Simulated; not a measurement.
## Single-point calculation of SrCrO$_{3}$

SrCrO$_{3}$ (5 atoms in the cell), computed with DFT PBE+U, scalar-relativistic, plane waves, PAW, Ueff = 3.7 eV on Cr d, spin-polarised.

The structure derives from a Materials Project entry. Figures and captions count atoms from 1; the log counts them from 0 in places.

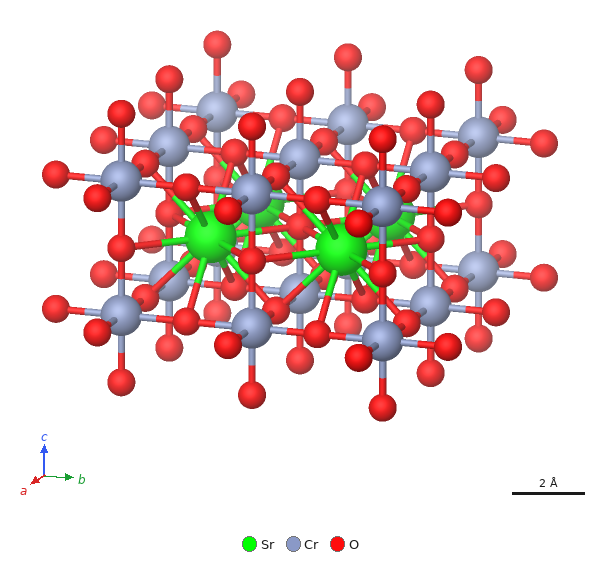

*The input geometry (ball-and-stick view of the cell of the calculation, repeated 2 × 2 × 1, seen slightly off an axis; bonded neighbours outside the cell are drawn too).*

Input:
```yaml
crystal:
  lattice:
    - [3.893204, 0.0, 0.0]
    - [0.0, 3.893204, 0.0]
    - [0.0, 0.0, 3.893204]
  atoms:
    - { symbol: Sr, position: [0.5, 0.5, 0.5] }
    - { symbol: Cr, position: [0.0, 0.0, 0.0], spin: 2.0 }
    - { symbol: O, position: [0.5, 0.0, 0.0] }
    - { symbol: O, position: [0.0, 0.5, 0.0] }
    - { symbol: O, position: [0.0, 0.0, 0.5] }
basis:
  ecutwfc: 420
  ecutrho_ratio: 4
kpoints:
  mp_grid: { grid: [6, 6, 6] }
hamiltonian:
  xc: pbe
  hubbard: { sites: [{ species: Cr, l: d, u_eff: 3.7 }] }
scf:
  occupations: { method: gaussian, width: 0.05 }
  lower_state_search: "off"
output:
  forces: true
  stress: true
  eigenvalues: true
  populations: true
  hubbard: { sites: [{ species: Cr, l: d }] }
magnetization:
  spin_polarized: true
checkpoint:
  read: start.run
  write: ck
  compress: false
  write_wavefunctions: false
  write_every: 100000
```

Hardware: 4 threads of Intel Xeon (Granite Rapids), 64 GiB of memory available, shared host.

Launch command:
```bash
dft run input.yaml --threads 4 --pin off --max-ram 10240MiB --backend cpu --events-out ev --progress --plain --runs-dir out
```

The program's output:
```
Sr: projections on atomic orbitals take those of the free atom [Ar 3d10] 4s2 4p6 5s2, of charge +0.00 (hamiltonian.pseudopotentials.projection_atoms); the dataset's partial waves leave at most 2.8e-6 of an orbital's norm unspanned inside its sphere
Cr: projections on atomic orbitals take those of the free atom [Ne] 3s2 3p6 3d5 4s1, of charge +0.00 (hamiltonian.pseudopotentials.projection_atoms); the dataset's partial waves leave at most 7.0e-7 of an orbital's norm unspanned inside its sphere
O: projections on atomic orbitals take those of the free atom [He] 2s2 2p4, of charge +0.00 (hamiltonian.pseudopotentials.projection_atoms); the dataset's partial waves leave at most 1.9e-8 of an orbital's norm unspanned inside its sphere
Engine: dft, x86_64-unknown-linux-gnu
Pseudopotentials: kind: paw
Pseudopotential: Sr, paw, valence charge 10, recommended cutoff 420 eV (normal), Sr.paw
Pseudopotential: Cr, paw, valence charge 14, recommended cutoff 420 eV (normal), Cr.paw
Pseudopotential: O, paw, valence charge 6, recommended cutoff 420 eV (normal), O.paw
Functional definition: PBE
  parameter kappa = 0.804
  parameter beta = 0.06672455060314922
  exchange = pbe_x(kappa = kappa, mu = beta*pi^2/3)
  correlation = pbe_c(beta = beta)
Crystal: 5 atoms, lattice volume = 59.009 Å³
Basis set: ecut = 420 eV, 1189 PW (Γ), exchange–correlation on 54×54×54 points (8 copies of the dense FFT grid, shifted against one another)
Bands: 27, of which v1, the nominal top of the filled ones, is band 21 counted from 1 (20 counted from 0)
Symmetry: 48 space group operations
Space group: Pm-3m (ITA 221), of the structure as read, at distance tolerance 3.9e-5 Å
Magnetic group: BNS 221.92 (UNI 1594), of the structure as read, at distance tolerance 3.9e-5 Å
k-points: 20 of 216
Non-local potential: Sr, projectors of the file, l = 0: 3, l = 1: 2, l = 2: 2
Non-local potential: Cr, projectors of the file, l = 0: 3, l = 1: 2, l = 2: 3, l = 3: 1
Non-local potential: O, projectors of the file, l = 0: 2, l = 1: 2, l = 2: 1
PAW form: soft (Blöchl's): semilocal exchange-correlation on the pseudo side does not see the compensation charge
PAW one-centre angular grid: Sr, 110 points (default); XC on 64 Gauss nodes
PAW one-centre angular grid: Cr, 590 points (default); XC on 64 Gauss nodes
PAW one-centre angular grid: O, 110 points (default); XC on 64 Gauss nodes
Initial density: read from a saved state, or passed on in memory by an earlier SCF of this step, an earlier step, the calling program or the single point that the run made first
Stability of the state it starts from, as read at its close in the collinear treatment: not read negative (Ritz values of 1 − χ₀K, real part plus size of imaginary part, from 0.71 to 0.81, by its mixing steps under the symmetry group of the SCF that read it); its run was given moments
Starting moments: Σ|m| = 2 μB on 1 of 5 sites; this step starts from the density that it was given
Initial wavefunctions: pseudopotential atomic-orbital guess
Functional: x = pbe(κ = 0.804, μ = 0.2195149727645171), c = pbe(β = 0.06672455060314922)
iter 1 solved again at ethr=5.91e-6 eV; its pass at ethr=3.10e-3 eV (dr2=2.48e-3 eV) is discarded
SCF iter   1: F=—  HF=-8625.427814 eV  |F-HF|=—  |Δ(HF+E_count)|=         —  Δρ=1.59e-3 (↑1.59e-3 ↓4.42e-4)  dr2=1.88e-3  dr2_m=1.88e-4  M=2.000 μB ∫|m|=2.849 μB  β_m=0.30  ethr=5.91e-6  ⟨swp⟩=3.2  Hψ=7497  notcnv=0
preconditioner: auto → Kerker (q_TF=auto, 2.578 Å⁻¹)  [metal: Δε(μ)=0.023 eV  Ē_g=12.325 eV  σ=0.050 eV  W_gap=0.25  n_scr=18 (ndim 8)  ℏωp=27.3 eV  f_vac=0.001  D(μ)=5.16/eV (n_scr^D=80)]
spin=Collinear: Kerker preconditioning applied to the charge; magnetization (m = ρ↑ − ρ↓) channel mixes plain (no charge-response kernel on spin).
SCF iter   2: F=—  HF=-8625.427741 eV  |F-HF|=—  |Δ(HF+E_count)|=   7.29e-5  Δρ=7.93e-4 (↑7.93e-4 ↓1.86e-4)  dr2=1.25e-4  dr2_m=6.74e-5  M=2.000 μB ∫|m|=2.841 μB  β_m=0.32  ethr=4.48e-6  ⟨swp⟩=1.4  Hψ=1168  notcnv=0
SCF iter   3: F=—  HF=-8625.427801 eV  |F-HF|=—  |Δ(HF+E_count)|=   6.02e-5  Δρ=6.10e-4 (↑6.10e-4 ↓6.71e-5)  dr2=7.55e-5  dr2_m=4.35e-5  M=2.000 μB ∫|m|=2.843 μB  β_m=0.41  ethr=2.97e-7  ⟨swp⟩=2.1  Hψ=1809  notcnv=0
SCF iter   4: F=—  HF=-8625.427885 eV  |F-HF|=—  |Δ(HF+E_count)|=   8.40e-5  Δρ=2.22e-4 (↑2.22e-4 ↓8.09e-5)  dr2=1.33e-5  dr2_m=7.61e-6  M=2.000 μB ∫|m|=2.843 μB  β_m=0.65  ethr=1.80e-7  ⟨swp⟩=1.9  Hψ=1499  notcnv=0
SCF iter   5: F=—  HF=-8625.427903 eV  |F-HF|=—  |Δ(HF+E_count)|=   1.85e-5  Δρ=5.60e-5 (↑5.60e-5 ↓1.87e-5)  dr2=1.33e-6  dr2_m=5.95e-7  M=2.000 μB ∫|m|=2.844 μB  β_m=0.82  ethr=3.17e-8  ⟨swp⟩=2.0  Hψ=1867  notcnv=0
SCF iter   6: F=—  HF=-8625.427904 eV  |F-HF|=—  |Δ(HF+E_count)|=   2.72e-7  Δρ=2.91e-5 (↑2.91e-5 ↓2.89e-6)  dr2=5.70e-7  dr2_m=9.86e-8  M=2.000 μB ∫|m|=2.845 μB  β_m=0.91  ethr=3.17e-9  ⟨swp⟩=1.9  Hψ=1517  notcnv=0
SCF iter   7: F=-8625.427904 eV  HF=-8625.427904 eV  |F-HF|=9.35e-9  |Δ(HF+E_count)|=   4.80e-8  Δρ=3.07e-6 (↑1.88e-6 ↓3.07e-6)  dr2=1.22e-8  dr2_m=4.71e-10  M=2.000 μB ∫|m|=2.845 μB  ethr=2.38e-10  ⟨swp⟩=2.8  Hψ=3586  notcnv=0
SCF 1 converged in 7 iterations: F = -8625.427904 eV  dr2 = 1.22e-8
  greatest PAW one-centre occupation: 1.000 electrons in one spin orbital (limit 2), on the Cr atom at site 1 (counted from 0), in its partial waves of l = 0
```

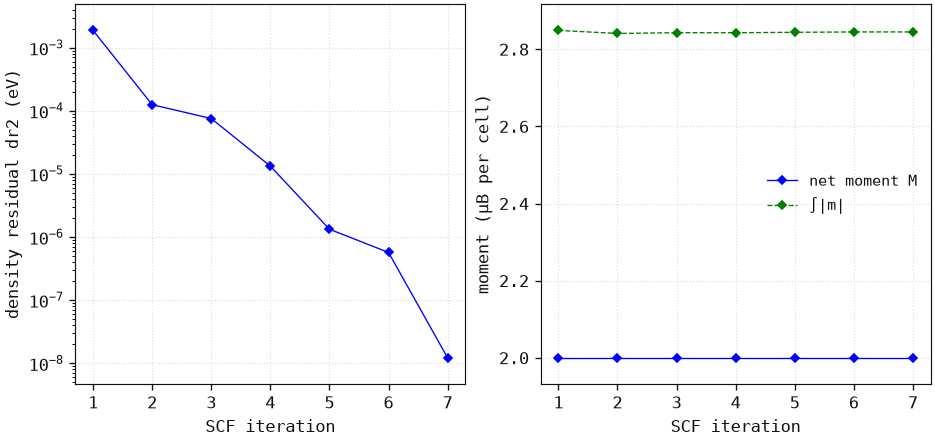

*Convergence of the self-consistent field: density residual dr2 and magnetic moment against the SCF iteration.*

The residual falls at every step. The net moment stays at 2.0 μB per cell.

```
SCF converged after 7 iterations
Magnetization: 2.0000 μB (22.0000 up, 20.0000 down)
Absolute magnetization: 2.8444 μB (∫|ρ↑−ρ↓|, with the PAW one-centre terms)
Spin contamination: 0.2761 ħ² per cell (⟨S²⟩ above its minimum at these occupations)
Per-site moments (μB) at R_I (Å): [(0.001289663061125981, 1.135575766438819), (1.988244090856245, 0.802973325), (-0.12780060777330504, 0.802973325), (-0.12780060777330468, 0.802973325), (-0.12780060777330451, 0.802973325)]
Free energy (F): -8625.427904 eV
Harris-Foulkes:  -8625.427904 eV  (|F-HF|=9.35e-9)
Internal energy: -8625.421738 eV  (E = F + TS)
E sigma→0 (E₀):  -8625.424821 eV
Entropy (-TS):   -0.006165 eV (-1.233 meV/atom)
Fermi energy:    10.059285 eV
--- Per-component energies (eV) ---
  E_band       = -289.938195
  E_kinetic    = 1109.423386
  E_local      = -3223.850848  (includes V_loc(G=0)·N_el)
  E_nonlocal   = 422.396003
  E_hartree    = 1204.210708
  E_xc         = -534.917544
  E_vxc        = -623.403029  (∫ρ·V_xc dr)
  E_hubbard    = 2.913426  (on-site DFT+U / exact-exchange correction)
  E_vhub       = -2.186560  (the Hubbard potential's part of the band-sum identity)
  E_paw        = -4360.597599  (= ΣΔE_a)
  E_vpaw       = -380.749341  (= ΣTr[D̂ρ^β])
  E_aug_tail   = 0.007986  (compensation charges beyond the density's cutoff)
  E_ewald      = -3245.007256
  E_smearing   = -0.006165  (= −TS)
  E_closure    = -0.000000  (closes the sum)
  Σ components = -8625.427904   (vs F -8625.427904, Δ=0.00e0)
--- Forces (eV/Å), atoms counted from 1 ---
  atom   1  Sr     0.00000000    -0.00000000    -0.00000000
  atom   2  Cr     0.00000000    -0.00000000     0.00000000
  atom   3  O     -0.00000000    -0.00000000    -0.00000000
  atom   4  O      0.00000000     0.00000000     0.00000000
  atom   5  O      0.00000000     0.00000000    -0.00000000
  max |Σ_I F_I| component: 2.73e-29 eV/Å
--- Stress (GPa, compression-positive) ---
       -2.211621       0.000000       0.000000
        0.000000      -2.211621       0.000000
        0.000000       0.000000      -2.211621
  P = ⅓ Tr σ = -2.2116 GPa (-22.116 kbar)
--- Band table (eV; the first three rows and the last of 40) ---
  k-point 0 ↑: bands = ["-63.1639", "-34.4528", "-34.4528", "-34.4528", "-22.7144", "-7.7404", "-6.3980", "-6.3980", "-4.7110", "-4.7110", "-4.7110", "6.5051", "6.5051", "6.5051", "7.2637", "7.2637", "7.2637", "8.8267", "8.8267", "8.8267", "9.5396", "9.5396", "9.5396", "11.2918", "11.2918", "15.4626", "15.4626"]
  k-point 1 ↑: bands = ["-63.1639", "-34.4550", "-34.4527", "-34.4527", "-22.7082", "-7.7402", "-6.4787", "-6.3888", "-4.6993", "-4.6993", "-4.5387", "6.1049", "6.3981", "6.3981", "7.0005", "7.0005", "7.2754", "8.5991", "8.7174", "9.0471", "9.0471", "9.6535", "9.6535", "11.2981", "12.1654", "15.9021", "15.9293"]
  k-point 2 ↑: bands = ["-63.1635", "-34.4596", "-34.4524", "-34.4524", "-22.6958", "-7.7865", "-6.5199", "-6.3703", "-4.6758", "-4.6758", "-4.2631", "5.3725", "6.1665", "6.1665", "6.6771", "6.6771", "7.2988", "7.8029", "8.1995", "9.1052", "9.1052", "10.0952", "10.0952", "11.3081", "13.1575", "16.8643", "16.9087"]
  k-point 19 ↓: bands = ["-60.6221", "-31.9818", "-31.9818", "-31.9818", "-22.6503", "-6.6449", "-6.6449", "-6.6449", "-4.9573", "-4.9573", "-4.9573", "4.4405", "5.8083", "5.8083", "6.4928", "6.4928", "6.4928", "9.7661", "9.7661", "9.7661", "14.3326", "14.3326", "14.3326", "16.5784", "16.5784", "16.9950", "16.9950"]
Occupation matrices written to [file]
--- Löwdin populations: 5 sites ---
  site symbol       q [e]    m [muB]
     0     Sr      8.2649     0.0218
     1     Cr     12.7469     2.3752
     2      O      6.8754    -0.1514
     3      O      6.8754    -0.1514
     4      O      6.8754    -0.1514
  spilling = 0.008619 (of n_electrons = 42.000000)
--- Occupation matrices: 1 shell (run DFT+U table (all-electron-ortho-atomic); ε = 2.43e-3) ---
  Cr1 d_3D: site group Oh (m-3m)
  Cr1 d_3D up     Tr n = 3.3466  λ = 0.371 0.371 0.868 0.868 0.868  [2× z2 0.50 (Eg 1.00) Eg(1.00) | 3× xz 0.33 (T2g 1.00) T2g(1.00)]
  Cr1 d_3D dn     Tr n = 0.9849  λ = 0.139 0.139 0.139 0.285 0.285  [3× xz 0.33 (T2g 1.00) T2g(1.00) | 2× z2 0.50 (Eg 1.00) Eg(1.00)]
  Tr n, λ and their labels are of the run-group-symmetrised matrices; stabiliser: 48 of 96 elements of G0×{1,Θ} (closed), max defect 1.8e-15 at τ = 5.1e-4
```

File populations.tsv:
```
# site	symbol	l	j	q_up	q_dn
# orbitals = lowdin
# n_electrons = 42.000000
# spilling = 0.008619
# projection_atom_Sr: [Ar 3d10] 4s2 4p6 5s2
# projection_atom_Cr: [Ne] 3s2 3p6 3d5 4s1
# projection_atom_O: [He] 2s2 2p4
0	Sr	0_4S	-	0.980125	0.977660
0	Sr	0_5S	-	0.175545	0.155543
0	Sr	1_4P	-	2.987661	2.988336
1	Cr	0_3S	-	0.994912	0.995141
1	Cr	0_4S	-	0.224327	0.209826
1	Cr	1_3P	-	2.993378	2.994540
1	Cr	2_3D	-	3.348434	0.986325
2	O	0_2S	-	0.898901	0.901524
2	O	1_2P	-	2.463132	2.611863
3	O	0_2S	-	0.898901	0.901524
3	O	1_2P	-	2.463132	2.611863
4	O	0_2S	-	0.898901	0.901524
4	O	1_2P	-	2.463132	2.611863
```

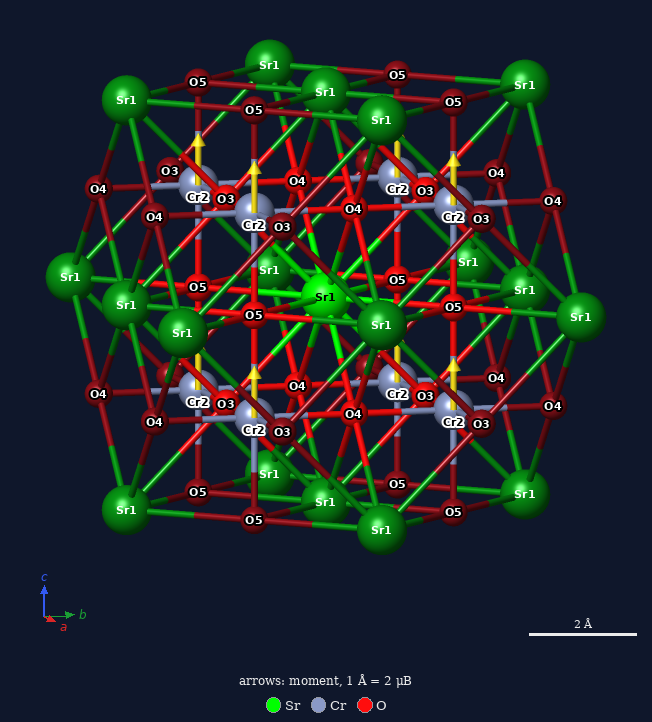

*Magnetic moments of the sites as yellow arrows (ball-and-stick view of the cell of the calculation, seen at an oblique angle; neighbours outside the cell are drawn fainter; atoms are numbered from 1 in the order of the input); small moments hardly show. The run is collinear, so the axis drawn is arbitrary.*

Site moments: Cr2 (1.99 μB); all 3 O atoms (−0.13 μB). They are counted near the atoms and needn't add up to the moment of the cell.

Summary:

| quantity | value |
| --- | --- |
| outcome | converged |
| space group (tolerance 0.01 Å) | Pm-3m (221) |
| electrons treated | 42 |
| free energy | −8625.4279 eV |
| Fermi energy | 10.059 eV |
| gap on the k-point mesh | none (metallic) |
| net moment of the cell | 2.00 μB |
| integrated absolute moment | 2.84 μB |
| pressure | −2.21 GPa |
| largest force (length of the vector) | under 0.001 eV/Å |
| wall time | 1.3 s (CPU time 4 s) |
| peak memory | 0.46 GiB |
